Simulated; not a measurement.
# P_Zn (+1) in a 72-atom cell of ZnP2O6 (C2/c), part 2 of 2

One charge state (+1) of a antisite in ZnP2O6 (C2/c), run in a cell of 72 host atoms with 1 Zn taken out and 1 P put in.

Plane-wave PAW DFT, PBEsol; relaxation and single points of a defect supercell at fixed charge in a uniform background.

So far: Set-up; Geometry, PBEsol.

## (2) Geometry, PBEsol (continued)

Level of this step: plane-wave PAW DFT, PBEsol; relaxation of all atoms of a defect supercell at fixed charge in a uniform background.

Relaxation path (22 of 23):

| step | energy less that of the first step (eV) | largest force component (eV/Å) |
| --- | --- | --- |
| 1 | 0.0000 | 7.1329 |
| 2 | -1.9760 | 3.8316 |
| 3 | -3.2070 | 1.0803 |
| 4 | -3.1842 | 0.4461 |
| 5 | -3.3392 | 0.3567 |
| 6 | -3.3903 | 0.3396 |
| 7 | -3.4203 | 0.2063 |
| 8 | -3.4463 | 0.1872 |
| 9 | -3.4247 | 0.9333 |
| 10 | -3.4914 | 0.2526 |
| 11 | -3.5051 | 0.6152 |
| 13 | -3.5378 | 0.3040 |
| 14 | -3.5537 | 0.1194 |
| 15 | -3.5560 | 0.1753 |
| 16 | -3.5684 | 0.0926 |
| 17 | -3.5197 | 0.4507 |
| 18 | -3.5717 | 0.0394 |
| 19 | -3.5726 | 0.0357 |
| 20 | -3.5696 | 0.1194 |
| 21 | -3.5731 | 0.0260 |
| 22 | -3.5724 | 0.0477 |
| 23 | -3.5733 | 0.0105 |

Relaxation steps 4, 9, 17, 20, 22 were tried and not accepted.

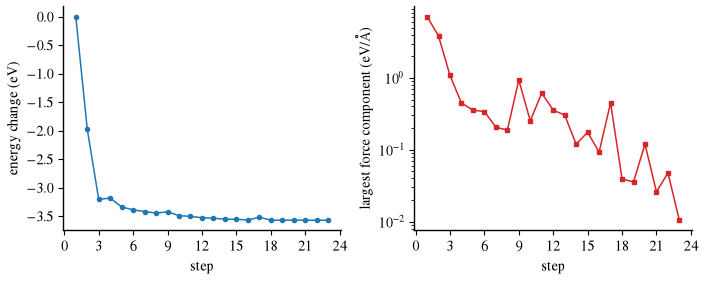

Energy and largest force along the relaxation.

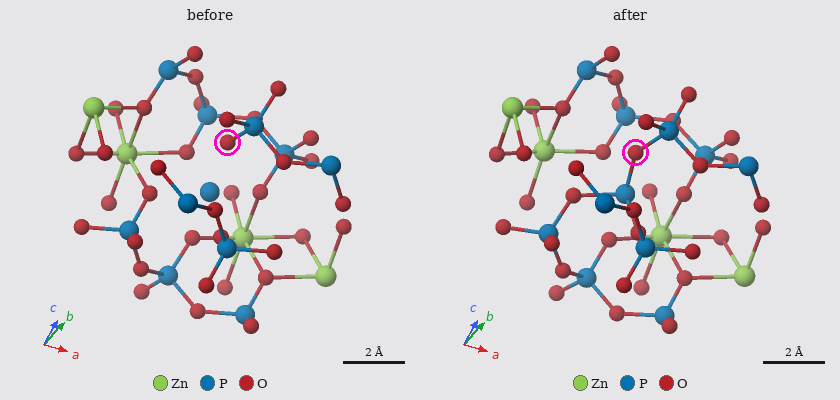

Before and after: the atoms that start within 5 Å of the centre. O28, which moves most, is ringed if it is among them.

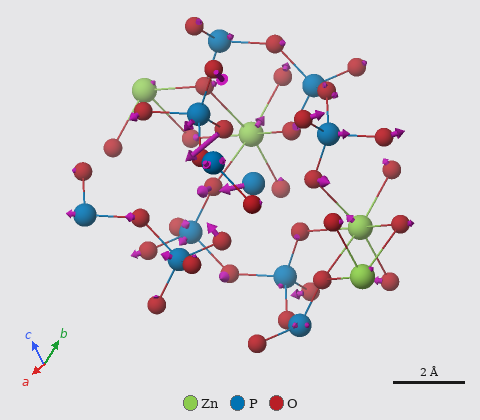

Displacements in the relaxation from the typed sites near the centre, exaggerated, the mean shift taken out; the longest in the cell stands for 0.58 Å.

The atoms that moved most (Å, from the sites as typed, ahead of the random displacement, the mean shift of all atoms taken out):

```
atom      dx      dy      dz  length
 O28  -0.433   0.166  -0.343   0.577
 O44  -0.186  -0.309  -0.105   0.376
  P3  -0.106   0.253  -0.185   0.331
 O68  -0.040   0.295   0.086   0.310
 O31   0.141   0.102  -0.115   0.209
 O71   0.015   0.002   0.204   0.205
 O35   0.084  -0.117   0.132   0.195
 P12  -0.158   0.031  -0.101   0.190
```

The largest force component ends at 0.0105 eV/Å, within the tolerance of 0.02 eV/Å. The energy fell by 3.57 eV, counted from the randomly displaced start.

Neighbours of P3 at the end:

```csv
atom,distance (Å)
O31,1.732
O28,1.735
O68,1.761
O43,2.429
O71,2.496
O45,2.552
P24,2.976
P12,3.136
P15,3.167
```

## (3) Single point

The relaxed structure is kept and the sampling changed to a 2×2×2 shifted mesh. This run also reports how far each state near the gap is spread.

The sampling is now a 2×2×2 shifted mesh.

qp1.point/input.yaml

```yaml
crystal:
  checkpoint: "../qp1.relax.run"
  host: checkpoint
total_charge: 1
basis:
  ecutwfc: 420
  xc_grid: 2
hamiltonian:
  xc: pbesol
kpoints:
  mp_grid: { grid: [2, 2, 2], shift: [0.5, 0.5, 0.5] }
scf:
  occupations: { method: fermi_dirac, width: 0.01 }
  max_iter: 80
output:
  forces: true
  eigenvalues: true
  charged_corrections:
    epsilon: [2.92, 3.0, 2.95]
    static_epsilon: [[6.07, 0.0, -0.33], [0.0, 7.97, 0.0], [-0.33, 0.0, 7.91]]
    defect_position: [0.684134, 0.565866, 0.434134]
  eigenstates: { localisation: true }
  populations: true
  band_densities: [{ bands: [v1, v1] }, { bands: [c1, c1] }]
  write_density: true
  write_potential: true
  volumetric_format: npy
checkpoint:
  read: "../qp1.relax.run"
  write: "../qp1.point.run"
  compress: false
  write_wavefunctions: false
  write_every: 100000
```

Started as:

```
dft run input.yaml --threads 4 --pin off --max-ram 7536MiB --backend cpu --events-out ev --progress --plain --runs-dir out
```

Numbers of over 12 decimals in the logs are rounded to 6 here.

Log:

```text
[...]
crystal.checkpoint: the structure is that of <dir>, a `relax` run, at its step 23: its result, under pbesol at a charge of 1 e; 72 atoms read, 0 with a starting moment; crystal.structure_sha256 for this input is
[...]
Crystal: 72 atoms, lattice volume = 823.122 Å³
Basis set: ecut = 420 eV, 16069 PW (Γ), exchange–correlation on 144×128×180 points (8 copies of the dense FFT grid, shifted against one another)
Bands: 300, of which v1, the nominal top of the filled ones, is band 228 counted from 1 (227 counted from 0)
Symmetry: 1 space group operations
[...]
k-points: 4 of 8 (time reversal used)
[...]
Stability of the state it starts from, as read at its close in the unpolarized treatment: not read negative (Ritz values of 1 − χ₀K, real part plus size of imaginary part, from 1.1 to 1.3, by its mixing steps under no symmetry)
[...]
iter 1 solved again at ethr=3.31e-7 eV; its pass at ethr=3.10e-3 eV (dr2=1.51e-3 eV) is discarded
[...]
SCF iter   6: F=-62498.728033 eV  HF=-62498.728033 eV  |F-HF|=3.39e-9  |Δ(HF+E_count)|=   2.76e-8  Δρ=1.56e-6  dr2=1.89e-8  ethr=2.19e-11  ⟨swp⟩=10.2  Hψ=7942  notcnv=0
SCF 1 converged in 6 iterations: F = -62498.728033 eV  dr2 = 1.89e-8
[...]
SCF converged after 6 iterations
Free energy (F): -62498.728033 eV
[...]
Internal energy: -62498.728033 eV  (E = F + TS)
E sigma→0 (E₀):  -62498.728033 eV
Fermi energy:    7.492117 eV
[...]
--- Forces (eV/Å), atoms counted from 1 ---
  atom   1  Zn    -0.00069669     0.00118725     0.00134446
  atom   2  Zn    -0.00608949     0.00082849     0.00143211
  atom   3  P      0.01320498    -0.02268504     0.00460029
  [... 3 atoms left out ...]
  atom   7  Zn    -0.00176337     0.00176526    -0.00333752
  [... 11 atoms left out ...]
  atom  19  P     -0.01292433    -0.00391446    -0.00707876
  [... 4 atoms left out ...]
  atom  24  P      0.01598565    -0.00442358     0.00005178
  [... 3 atoms left out ...]
  atom  28  O      0.01640278     0.02563372    -0.00536171
  [... 2 atoms left out ...]
  atom  31  O     -0.02636115     0.01217872    -0.00590190
  [... 11 atoms left out ...]
  atom  43  O     -0.01960158    -0.00403481     0.01252156
  [... 1 atom left out ...]
  atom  45  O      0.00629068    -0.00016157     0.00729534
  [... 22 atoms left out ...]
  atom  68  O     -0.01307328    -0.00484934    -0.01262780
  [... 2 atoms left out ...]
  atom  71  O      0.01210122     0.00073149     0.00724784
  [... 1 atom left out ...]
  max |Σ_I F_I| component: 1.99e-5 eV/Å
--- Charged-cell corrections in eV (Makov–Payne, q = +1.000 e, ε = [2.920, 3.000, 2.950] of the electrons, [[6.070, 0.000, -0.330], [0.000, 7.970, 0.000], [-0.330, 0.000, 7.910]] with the ions) ---
[...]
F Makov-Payne    = n/a  (the rows are of the electrons' constant alone; dft place-levels tells what screens the charge)
[...]
--- Band table (eV) ---
[...]
[... further k-points left out ...]
--- Löwdin populations: 72 sites ---
  site symbol       q [e]
     0     Zn     10.4753
     1     Zn     10.4774
     2      P      3.6753
  [... 3 atoms left out ...]
     6     Zn     10.4753
  [... 11 atoms left out ...]
    18      P      2.8381
  [... 4 atoms left out ...]
    23      P      2.8121
  [... 3 atoms left out ...]
    27      O      6.6898
  [... 2 atoms left out ...]
    30      O      6.6983
  [... 11 atoms left out ...]
    42      O      6.8265
  [... 1 atom left out ...]
    44      O      6.8443
  [... 22 atoms left out ...]
    67      O      6.6934
  [... 2 atoms left out ...]
    70      O      6.8374
  [... 1 atom left out ...]
  spilling = 0.015506 (of n_electrons = 456.000000)
--- Band densities, each state counted as filled ---
  window                                       electrons  max residual (eV)  cut levels
  bands: [v1, v1]                               2.000000             2.8e-9           0
  bands: [c1, c1]                               2.000000             2.4e-4           0
```

The job ended after 1.8 min (4 threads of Arm Neoverse V1, shared host; peak memory 4.4 GiB; 7 min of CPU time).

Under PBEsol at a 2×2×2 shifted mesh the largest force component on this structure is 0.03 eV/Å.

States next to the filling edge at the first k-point, on the run's own zero (eigenstates.tsv). The participation number counts the atoms that a state is spread over, of 72; bands count from 0.

| spin | band | energy (eV) | occupation | participation | largest share on | share |
| --- | --- | --- | --- | --- | --- | --- |
| both | 222 | 4.218 | 2.00 | 26.7 | O25 | 0.09 |
| both | 223 | 4.266 | 2.00 | 24.5 | O34 | 0.11 |
| both | 224 | 4.300 | 2.00 | 29.1 | Zn2 | 0.07 |
| both | 225 | 4.357 | 2.00 | 29.3 | O35 | 0.07 |
| both | 226 | 4.415 | 2.00 | 14.6 | O71 | 0.16 |
| both | 227 | 5.402 | 2.00 | 7.0 | P3 | 0.31 |
| both | 228 | 9.589 | 0.00 | 60.4 | P3 | 0.04 |
| both | 229 | 9.777 | 0.00 | 6.2 | P3 | 0.38 |
| both | 230 | 10.256 | 0.00 | 7.8 | P3 | 0.33 |
| both | 231 | 10.533 | 0.00 | 14.0 | P3 | 0.22 |
| both | 232 | 10.778 | 0.00 | 36.6 | Zn1 | 0.08 |

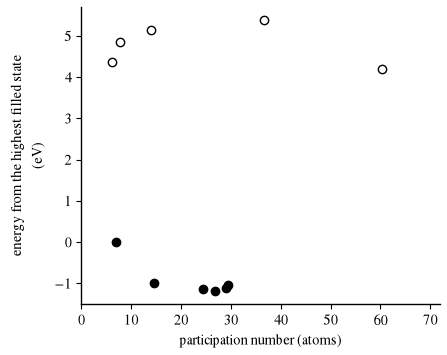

States next to the filling edge at the first k-point: energy against spread. Filled marks are occupied, open marks empty.

Under PBEsol at the first k-point of a 2×2×2 shifted mesh, the highest filled state is spread over 7 of 72 atoms, and the lowest empty one, 4.19 eV above it, is spread over 60 of 72 atoms.

Valence electrons by atom (Löwdin), nearest atoms first, with the excess over far atoms of the same element, which can also hold differences between inequivalent host sites (the log counts sites from 0):

```
atom  distance from the centre (Å)  electrons  excess
  P3                          0.33      3.675   0.848
 O28                          1.90      6.690  -0.137
 O68                          1.93      6.693  -0.133
 O31                          1.95      6.698  -0.128
 O71                          2.24      6.837   0.011
 O43                          2.25      6.826   0.000
 O45                          2.32      6.844   0.018
 Zn7                          3.15     10.475  -0.001
```

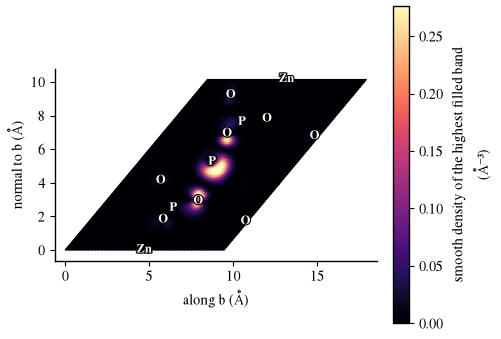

Smooth density of the highest filled band in the bc plane at fractional x = 0.684, through the centre, with atoms of P and Zn and O within 0.45 Å of it.

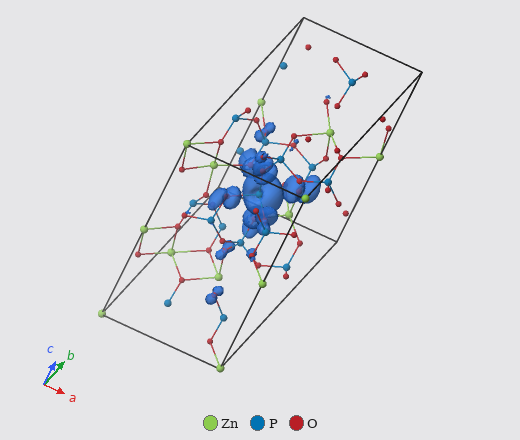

Surface of smooth density of the highest filled band = 0.028 Å⁻³, which holds about 70 % of the integral of its size. Bonds to atoms that aren't drawn are left out.

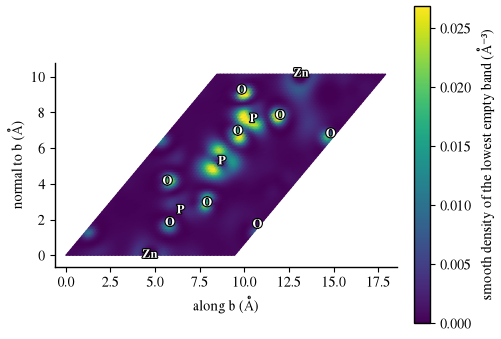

Smooth density of the lowest empty band in the bc plane at fractional x = 0.684, through the centre, with atoms of P and Zn and O within 0.45 Å of it.

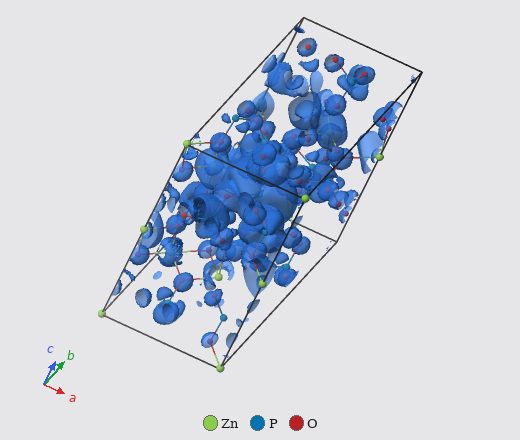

Surface of smooth density of the lowest empty band = 0.0036 Å⁻³, which holds about 70 % of the integral of its size. Bonds to atoms that aren't drawn are left out.

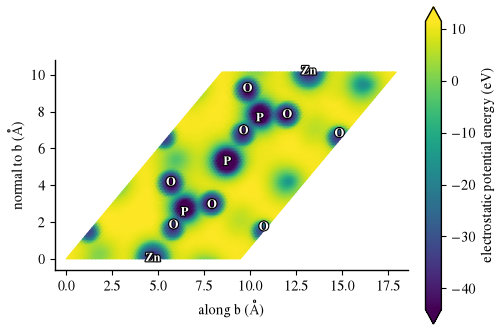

Electrostatic potential energy in the bc plane at fractional x = 0.684, through the centre, with atoms of P and Zn and O within 0.45 Å of it. With pseudopotentials it is smooth inside the atoms' cores, unlike the true potential.

## (4) A variation

The first relaxation is repeated from undisplaced atoms, with a change in its input.

qp1.try0/input.yaml

```yaml
crystal:
  lattice:
    - [-1.57311879, 8.88955154, 4.73855647]
    - [8.20324943, 0.0, 4.7203215]
    - [9.77636822, 8.88955154, -0.01823498]
  atoms:
    - { symbol: Zn, position: [0.18413438, 0.06586562, 0.43413438] }
    - { symbol: Zn, position: [0.18413438, 0.06586562, 0.93413438] }
    - { symbol: Zn, position: [0.68413438, 0.56586562, 0.43413438] }
[... 2 atom lines left out ...]
    - { symbol: Zn, position: [0.31586562, 0.43413438, 0.56586562] }
    - { symbol: Zn, position: [0.81586562, 0.93413438, 0.06586562] }
[... 4 atom lines left out ...]
    - { symbol: P, position: [0.71996012, 0.52428816, 0.6899619] }
[... 6 atom lines left out ...]
    - { symbol: P, position: [0.78003988, 0.97571184, 0.3100381] }
[... 4 atom lines left out ...]
    - { symbol: P, position: [0.5600381, 0.18421018, 0.53003988] }
[... 3 atom lines left out ...]
    - { symbol: O, position: [0.64922367, 0.5433204, 0.60707653] }
[... 2 atom lines left out ...]
    - { symbol: O, position: [0.85707653, 0.45037941, 0.39922367] }
[... 11 atom lines left out ...]
    - { symbol: O, position: [0.69737734, 0.64712822, 0.22947684] }
[... 1 atom line left out ...]
    - { symbol: O, position: [0.47947684, 0.6760176, 0.44737734] }
[... 22 atom lines left out ...]
    - { symbol: O, position: [0.52052316, 0.3239824, 0.55262266] }
[... 2 atom lines left out ...]
    - { symbol: O, position: [0.80262266, 0.85287178, 0.27052316] }
    - { symbol: O, position: [0.80262266, 0.85287178, 0.77052316] }
  supercell: [1, 1, 1]
  defects: [{ substitution: { at: 2, symbol: P } }]
total_charge: 1
basis:
  ecutwfc: 420
  xc_grid: 2
hamiltonian:
  xc: pbesol
kpoints:
  mp_grid: { grid: [1, 1, 1], shift: [0.25, 0.25, 0.25] }
scf:
  occupations: { method: fermi_dirac, width: 0.01 }
  max_iter: 80
output:
  forces: true
  charged_corrections:
    epsilon: [2.92, 3.0, 2.95]
    static_epsilon: [[6.07, 0.0, -0.33], [0.0, 7.97, 0.0], [-0.33, 0.0, 7.91]]
    defect_position: [0.684134, 0.565866, 0.434134]
relax:
  f_tol: 0.02
  max_steps: 40
  escape_saddle: false
```

Log:

```text
[...]
Crystal: 72 atoms, lattice volume = 823.122 Å³
Basis set: ecut = 420 eV, 16069 PW (Γ), exchange–correlation on 144×128×180 points (8 copies of the dense FFT grid, shifted against one another)
Bands: 300, of which v1, the nominal top of the filled ones, is band 228 counted from 1 (227 counted from 0)
Symmetry: 1 space group operations
k-points: 1
[...]
SCF iter   1: F=—  HF=-62498.401733 eV  |F-HF|=—  |Δ(HF+E_count)|=         —  Δρ=1.06e-2  dr2=9.75e-1  ethr=1.77e-3  ⟨swp⟩=8.0  Hψ=1510  notcnv=0  defer=34
[...]
SCF iter   8: F=-62498.115042 eV  HF=-62498.115042 eV  |F-HF|=3.77e-7  |Δ(HF+E_count)|=   8.69e-6  Δρ=1.61e-5  dr2=2.60e-6  ethr=2.19e-9  ⟨swp⟩=5.0  Hψ=932  notcnv=0
SCF 1 converged in 8 iterations: F = -62498.115042 eV  dr2 = 2.60e-6
[...]
relax step   1: F+E_penalty+E_count = -62498.11504198 eV  Δ(F+E_penalty+E_count) = +0.000e0 eV  max|allowed force component| = 2.381e0 eV/Å  Δτ_max = 0.0000 Å  (8 SCF iters, dr2 threshold 1.00e-5 eV, accepted)
[...]
relax step   2: F+E_penalty+E_count = -62498.28014273 eV  Δ(F+E_penalty+E_count) = -1.651e-1 eV  max|allowed force component| = 1.510e0 eV/Å  Δτ_max = 0.0238 Å  (5 SCF iters, dr2 threshold 1.00e-4 eV, accepted)
[...]
relax step   5: F+E_penalty+E_count = -62498.45876076 eV  Δ(F+E_penalty+E_count) = -3.318e-2 eV  max|allowed force component| = 3.446e-1 eV/Å  Δτ_max = 0.0706 Å  (7 SCF iters, dr2 threshold 2.81e-6 eV, accepted)
[...]
relax step  10: F+E_penalty+E_count = -62498.58308003 eV  Δ(F+E_penalty+E_count) = -2.977e-2 eV  max|allowed force component| = 4.230e-1 eV/Å  Δτ_max = 0.1000 Å  (7 SCF iters, dr2 threshold 2.00e-5 eV, accepted)
[...]
relax step  15: F+E_penalty+E_count = -62498.65533122 eV  Δ(F+E_penalty+E_count) = -1.394e-2 eV  max|allowed force component| = 1.715e-1 eV/Å  Δτ_max = 0.1000 Å  (7 SCF iters, dr2 threshold 1.80e-5 eV, accepted)
[...]
relax step  20: F+E_penalty+E_count = -62498.66816139 eV  Δ(F+E_penalty+E_count) = +8.318e-3 eV  max|allowed force component| = 9.715e-2 eV/Å  Δτ_max = 0.0375 Å  (9 SCF iters, rejected (line search))
[...]
relax step  23: F+E_penalty+E_count = -62498.67822456 eV  Δ(F+E_penalty+E_count) = -4.218e-4 eV  max|allowed force component| = 1.631e-2 eV/Å  Δτ_max = 0.0059 Å  (7 SCF iters, accepted)
NSCF: frozen V_eff on 1 k-points
[...]
SCF converged after 7 iterations
Free energy (F): -62498.678225 eV
[...]
Internal energy: -62498.678225 eV  (E = F + TS)
E sigma→0 (E₀):  -62498.678225 eV
Fermi energy:    7.494123 eV
[...]
--- Forces (eV/Å), atoms counted from 1 ---
  atom   1  Zn    -0.00265531    -0.00036033     0.00257784
  atom   2  Zn    -0.00095197     0.00004539    -0.00207324
  atom   3  P      0.00045432    -0.00347230    -0.00965591
  [... 2 atoms left out ...]
  atom   6  Zn     0.00027975     0.00477304     0.00204439
  [... 12 atoms left out ...]
  atom  19  P      0.00780420    -0.00519429     0.01487028
  [... 4 atoms left out ...]
  atom  24  P     -0.00218049     0.00606041    -0.00713023
  [... 3 atoms left out ...]
  atom  28  O      0.00528497     0.01216478    -0.00094055
  [... 2 atoms left out ...]
  atom  31  O     -0.00549196     0.00565702     0.00360969
  [... 11 atoms left out ...]
  atom  43  O     -0.00877811     0.00395068    -0.00904553
  [... 1 atom left out ...]
  atom  45  O      0.00182250     0.00178223     0.00275580
  [... 22 atoms left out ...]
  atom  68  O     -0.00337959     0.00226100    -0.00288383
  [... 2 atoms left out ...]
  atom  71  O      0.00370195     0.00318838     0.01057947
  [... 1 atom left out ...]
  max |Σ_I F_I| component: 5.94e-5 eV/Å
[...]
--- Band table (eV) ---
[...]
--- Relaxed structure (23 steps of the walk, 17 accepted, 0 SCFs on fresh bases) ---
  F+E_penalty+E_count = -62498.67822456 eV   max|allowed force component| = 1.631e-2 eV/Å
  atoms:
    - { symbol: Zn, position: [0.184059, 0.067905, 0.433283] }
    - { symbol: Zn, position: [0.183002, 0.072163, 0.932666] }
    - { symbol: P, position: [0.687419, 0.523840, 0.459121] }
[...]
- { symbol: Zn, position: [0.301887, 0.446261, 0.566747] }
[...]
- { symbol: P, position: [0.784037, 0.996984, 0.295599] }
[...]
- { symbol: P, position: [0.571821, 0.175708, 0.530698] }
[...]
- { symbol: O, position: [0.650291, 0.470250, 0.624405] }
    [... 2 atoms left out ...]
    - { symbol: O, position: [0.845346, 0.437786, 0.422393] }
    [... 11 atoms left out ...]
    - { symbol: O, position: [0.695637, 0.641958, 0.229342] }
    [... 1 atom left out ...]
    - { symbol: O, position: [0.469405, 0.678083, 0.447109] }
    [... 22 atoms left out ...]
    - { symbol: O, position: [0.546570, 0.316107, 0.559502] }
    [... 2 atoms left out ...]
    - { symbol: O, position: [0.819882, 0.878345, 0.253429] }
    [... 1 atom left out ...]
```

It took 4.5 min on 4 threads; peak memory 1.6 GiB; 17 min of CPU time.

The change under test: symmetric start. Keys that steer the run, such as step limits, occupations and the start, can differ too, as the input shows.

The steps of the relaxation (22 of 23):

| step | energy less that of the first step (eV) | largest force component (eV/Å) |
| --- | --- | --- |
| 1 | 0.0000 | 2.3809 |
| 2 | -0.1651 | 1.5099 |
| 3 | -0.2985 | 0.1727 |
| 4 | -0.3105 | 0.2119 |
| 5 | -0.3437 | 0.3446 |
| 6 | -0.3735 | 0.3908 |
| 7 | -0.4022 | 0.3105 |
| 8 | -0.3346 | 0.7195 |
| 9 | -0.4383 | 0.2097 |
| 10 | -0.4680 | 0.4230 |
| 11 | -0.4863 | 0.3701 |
| 13 | -0.4748 | 0.5398 |
| 14 | -0.5263 | 0.1892 |
| 15 | -0.5403 | 0.1715 |
| 16 | -0.4440 | 0.7850 |
| 17 | -0.5484 | 0.1431 |
| 18 | -0.5298 | 0.6666 |
| 19 | -0.5614 | 0.0444 |
| 20 | -0.5531 | 0.0971 |
| 21 | -0.5628 | 0.0307 |
| 22 | -0.5617 | 0.0732 |
| 23 | -0.5632 | 0.0163 |

Relaxation steps 8, 13, 16, 18, 20, 22 were tried and not accepted.

The atoms that moved most (Å):

| atom | dx | dy | dz | length |
| --- | --- | --- | --- | --- |
| O28 | -0.432 | 0.164 | -0.340 | 0.573 |
| O44 | -0.185 | -0.307 | -0.104 | 0.374 |
| P3 | -0.106 | 0.251 | -0.183 | 0.328 |
| O68 | -0.038 | 0.293 | 0.086 | 0.308 |
| O31 | 0.142 | 0.102 | -0.115 | 0.209 |
| O71 | 0.015 | 0.001 | 0.202 | 0.203 |
| O35 | 0.083 | -0.117 | 0.131 | 0.195 |
| P12 | -0.157 | 0.031 | -0.101 | 0.190 |

With the change (symmetric start) the relaxation ends 0.000 eV above the first, level with it.

## (5) Outcome

| Item | Value |
| --- | --- |
| charge | +1 |
| total moment | none, the run has no spin polarisation |
| energy gained in the first finished relaxation of this state as set up | 3.57 eV, from the randomly displaced start |
| largest displacement from the ideal sites | 0.58 Å |
| neighbours of P3 | O 1.73, O 1.74, O 1.76, O 2.43, O 2.50, O 2.55 Å |
| move of P3 off its site | 0.33 Å |
| highest filled state at the first k-point | spread over 7 of 72 atoms |
| lowest empty state at the first k-point | 4.19 eV above it, spread over 60 of 72 atoms |

In words: At charge +1 the cell relaxes by 3.57 eV from its start (a figure that depends in part on that start) in its first finished relaxation; after the last one (PBEsol) atoms stand up to 0.58 Å from the ideal sites; at the first k-point the highest filled state is spread over 7 of 72 atoms and the lowest empty one lies 4.19 eV above it. The energy fell by 3.573 eV from the randomly displaced start; against the sites as typed, O28 ends farthest off, by 0.58 Å, once the mean shift is taken out. With the change (symmetric start) the relaxation ends 0.000 eV above the first, level with it. Limits: PBEsol makes the gap too small and tends to spread out bound carriers.

[Logs are printed without paths, hosts, clocks, repeated set-up lines and the standing remarks that a program may print on its own settings, such as how far it seeks lower states.]

[Hosts, paths, dates, database ids (printed as entryN), source tags and the programs' standing remarks are cut or masked in the printed files.]

[A defect's name tells the site on which it was built; relaxed atoms can leave that site.]

[For some hosts the program warned that the k-mesh of the response run may be too coarse for force constants and the static dielectric constant; such warnings are not shown here.]
